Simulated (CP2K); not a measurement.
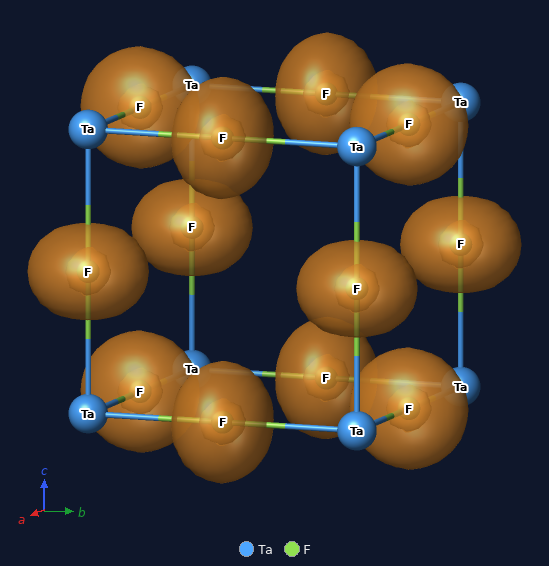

TaF₃. Isosurface of the electron localisation function at 0.7 (orange), seen slightly off an axis. Core shells and regions of very low density are left out. Sticks mark near contacts.

Space group Pm-3m; computed pressure about 22 GPa in this cell.

The calculation used Kohn-Sham DFT of a periodic cell, PBE, GTH-PBE with UZH-TZVP basis (CP2K).

Core electrons are replaced by pseudopotentials, and the valence fields are smoothed inside the atomic spheres.

Input file:

```
&GLOBAL
  PROJECT taf3_scf
  RUN_TYPE ENERGY_FORCE
  PRINT_LEVEL LOW
&END GLOBAL
&FORCE_EVAL
  METHOD QS
  STRESS_TENSOR ANALYTICAL
  &DFT
    BASIS_SET_FILE_NAME BASIS_MOLOPT_UZH
    POTENTIAL_FILE_NAME POTENTIAL_UZH
    &MGRID
      CUTOFF 750
      REL_CUTOFF 60
      NGRIDS 4
    &END MGRID
    &QS
      METHOD GPW
      EPS_DEFAULT 1.0E-10
    &END QS
    &KPOINTS
      SCHEME MONKHORST-PACK 7 7 7
      GAMMA_CENTERED T
      SYMMETRY T
      SYMMETRY_BACKEND SPGLIB
    &END KPOINTS
    &SCF
      SCF_GUESS ATOMIC
      EPS_SCF 1.0E-6
      MAX_SCF 100
      ADDED_MOS 17
      CHOLESKY OFF
      EPS_EIGVAL 1.0E-7
      &DIAGONALIZATION ON
        ALGORITHM STANDARD
      &END DIAGONALIZATION
      &MIXING ON
        METHOD BROYDEN_MIXING
        ALPHA 0.4
        BETA 1.5
        NBUFFER 8
      &END MIXING
      &SMEAR ON
        METHOD FERMI_DIRAC
        ELECTRONIC_TEMPERATURE [K] 580.226
      &END SMEAR
    &END SCF
    &XC
      &XC_FUNCTIONAL
        &GGA_X_PBE
        &END GGA_X_PBE
        &GGA_C_PBE
        &END GGA_C_PBE
      &END XC_FUNCTIONAL
    &END XC
    &PRINT
      &KPOINTS ON
      &END KPOINTS
      &MULLIKEN ON
      &END MULLIKEN
      &MO ON
        ENERGIES T
        OCCUPATION_NUMBERS T
        &EACH
          QS_SCF 0
        &END EACH
        ADD_LAST NUMERIC
      &END MO
      &LOWDIN ON
      &END LOWDIN
      &HIRSHFELD ON
        SHAPE_FUNCTION DENSITY
      &END HIRSHFELD
      &E_DENSITY_CUBE ON
        STRIDE 2
      &END E_DENSITY_CUBE
      &V_HARTREE_CUBE ON
        STRIDE 2
      &END V_HARTREE_CUBE
      &ELF_CUBE ON
        STRIDE 2
      &END ELF_CUBE
    &END PRINT
  &END DFT
  &SUBSYS
    &CELL
      A 3.9012000000 0.0000000000 0.0000000000
      B 0.0000000000 3.9012000000 0.0000000000
      C 0.0000000000 0.0000000000 3.9012000000
      PERIODIC XYZ
    &END CELL
    &COORD
      SCALED
      Ta  0.0000000000 0.0000000000 0.0000000000
      F   0.0000000000 0.0000000000 0.5000000000
      F   0.0000000000 0.5000000000 0.0000000000
      F   0.5000000000 0.0000000000 0.0000000000
    &END COORD
    &KIND Ta
      BASIS_SET TZVP-MOLOPT-PBE-GTH-q13
      POTENTIAL GTH-PBE-q13
    &END KIND
    &KIND F
      BASIS_SET TZVP-MOLOPT-PBE-GTH-q7
      POTENTIAL GTH-PBE-q7
    &END KIND
    &PRINT
      &ATOMIC_COORDINATES ON
      &END ATOMIC_COORDINATES
      &CELL ON
      &END CELL
    &END PRINT
  &END SUBSYS
  &PRINT
    &FORCES ON
    &END FORCES
    &STRESS_TENSOR ON
    &END STRESS_TENSOR
  &END PRINT
&END FORCE_EVAL
```

Run with:

```sh
OMP_NUM_THREADS=1 mpirun -n 2 cp2k.psmp -i taf3_scf.inp -o taf3_scf.out
```

Below, planes, directions and counts refer to the conventional cell (a = 3.90 Å, b = 3.90 Å, c = 3.90 Å, α = 90.00°, β = 90.00°, γ = 90.00°).

Q: Where are the electrons localised?

A: The surface consists of three regions wrapped around F (the valence shell of each), counted in one cell of 4 atoms. Any copies at cell faces, edges or corners count once. Profiles from the grid: Ta–F (1.95 Å): the ELF is about 0.10 at the midpoint (no shared electron pair shows on this line).

Timing: the PBE single point behind this (4 atoms in its input) took 27 s (wall time) on 2 MPI ranks of Arm Neoverse V2. The host was shared with other jobs, which can slow a run.
